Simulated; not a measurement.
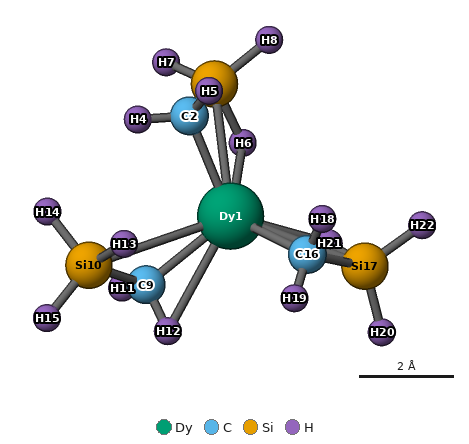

The structure as given in the input (ball-and-stick view, seen at a tilt; atoms are numbered from 1 in the order of the input). Sticks mark near contacts. Bond lengths as drawn: C–Dy 2.33 to 2.38 Å, C–H 1.11 to 1.12 Å, C–Si 1.84 to 1.87 Å, Dy–H 2.44 to 2.81 Å, Dy–Si 3.06 to 3.45 Å and H–Si 1.50 to 1.58 Å.

## Single-point calculation, with input and output: C$_{3}$H$_{15}$DySi$_{3}$

- system: C$_{3}$H$_{15}$DySi$_{3}$ (Dy(CH2SiH3)3), multiplicity 6
- method: UKS PBE0-D4/def2-SVP

The geometry comes from this level: PBE-D4/def2-SVP.

The input:
```yaml
crystal:
  periodic: [false, false, false]
  atoms:
    - {symbol: Dy, position_ang: [-0.064017, -0.111930, -0.373910]}
    - {symbol: C, position_ang: [2.017194, 0.196990, 0.723019]}
    - {symbol: Si, position_ang: [2.946234, 0.128297, -0.868967]}
    - {symbol: H, position_ang: [2.031744, 1.202967, 1.196296]}
    - {symbol: H, position_ang: [2.326735, -0.568630, 1.464104]}
    - {symbol: H, position_ang: [1.799900, 0.010608, -1.942088]}
    - {symbol: H, position_ang: [3.694422, 1.343062, -1.348827]}
    - {symbol: H, position_ang: [3.748328, -1.118431, -1.124776]}
    - {symbol: C, position_ang: [-1.301203, 1.829778, -0.019823]}
    - {symbol: Si, position_ang: [-1.038362, 2.450929, 1.725720]}
    - {symbol: H, position_ang: [-1.120818, 2.643240, -0.758622]}
    - {symbol: H, position_ang: [-2.358976, 1.488043, -0.138272]}
    - {symbol: H, position_ang: [-0.907207, 1.268739, 2.670177]}
    - {symbol: H, position_ang: [0.250656, 3.230579, 1.828635]}
    - {symbol: H, position_ang: [-2.140571, 3.318567, 2.295754]}
    - {symbol: C, position_ang: [-1.318793, -2.010419, 0.324122]}
    - {symbol: Si, position_ang: [-1.424660, -2.666207, -1.397074]}
    - {symbol: H, position_ang: [-0.756481, -2.675120, 1.014655]}
    - {symbol: H, position_ang: [-2.309765, -1.775784, 0.766996]}
    - {symbol: H, position_ang: [-2.768091, -2.650739, -2.074831]}
    - {symbol: H, position_ang: [-0.621841, -1.600228, -2.234099]}
    - {symbol: H, position_ang: [-0.684416, -3.934311, -1.728189]}
basis:
  gaussian: {orbitals: def2-SVP, initial_orbitals: start.molden}
magnetization: {spin_polarized: true, initial_magnetization: 5}
hamiltonian: {xc: pbe0, dispersion: d4}
output: {orbitals: {seedname: orbitals}}
```

Hardware: 4 threads of Arm Neoverse V2, 23 GiB of memory available, shared host.

Launch command:
```bash
dft run in.yaml --threads 4 --pin off --events-out ev --progress --plain --max-ram 6963MiB
```

Log:
```
Functional definition: PBE0
  name "PBE0"
  cite "Adamo & Barone, J. Chem. Phys. 110, 6158 (1999) doi:10.1063/1.478522"
  cite "Perdew, Burke & Ernzerhof, Phys. Rev. Lett. 77, 3865 (1996) doi:10.1103/PhysRevLett.77.3865"
  parent pbe
  parameter a = 0.25
  parameter kappa = 0.804
  parameter beta = 0.06672455060314922
  exchange = (1 - a)*pbe_x(kappa = kappa, mu = beta*pi^2/3) + a*exact_x
  correlation = pbe_c(beta = beta)
basis functions trapped inside cores are left out: 1
2489 factors; integrals over basis functions are off by at most 1.2e-3 eV
mean field evaluation 1: about -51028.0808 eV, gradient 9.1e0 eV
mean field evaluation 2: about -51028.5878 eV, gradient 2.0e0 eV
mean field evaluation 4: about -51028.6274 eV, gradient 3.7e-1 eV
mean field evaluation 8: about -51028.6290 eV, gradient 2.2e-2 eV
mean field evaluation 16: about -51028.6291 eV, gradient 2.0e-4 eV
mean field evaluation 32: about -51027.9251 eV, gradient 2.4e0 eV
mean field evaluation 64: about -51028.6234 eV, gradient 7.4e-2 eV
mean field evaluation 96: about -51028.6099 eV, gradient 1.9e-1 eV
mean field -51028.62906753 eV, -1875.2675297848 hartree, gradient 3.5e-6 eV, S^2 8.759022; 7 other end points of the search recorded, 0 dependent functions left out
reference -51028.62913011 eV, -1875.2675320844 hartree; 59, 54 occupied and 189, 194 virtual orbitals, 2489 factors
Total energy: -51029.14242243 eV, -1875.2863952293 hartree
```

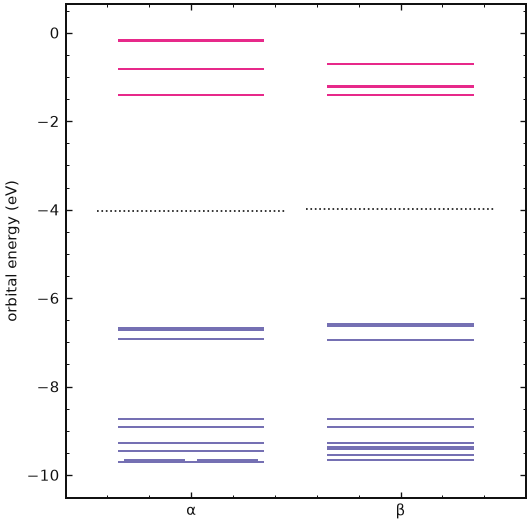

Orbital energies near the frontier for α and β spins; the dotted line parts filled from empty levels, and levels within 0.02 eV of each other stand side by side. α: highest filled −6.67 eV, lowest empty −1.40 eV, 5.27 eV apart; β: highest filled −6.59 eV, lowest empty −1.40 eV, 5.19 eV apart.

Key numbers:

- outcome: converged
- total energy: −51029.1424 eV
- mean-field energy: −51028.6291 eV
- dispersion energy: −0.5133 eV
- ⟨S²⟩: 8.759
- SCF solution under orbital rotations: stable
- HOMO (either spin): −6.59 eV
- LUMO (either spin): −1.40 eV
- wall time: 3.7 min (CPU time 14 min)
- peak memory: 1.7 GiB
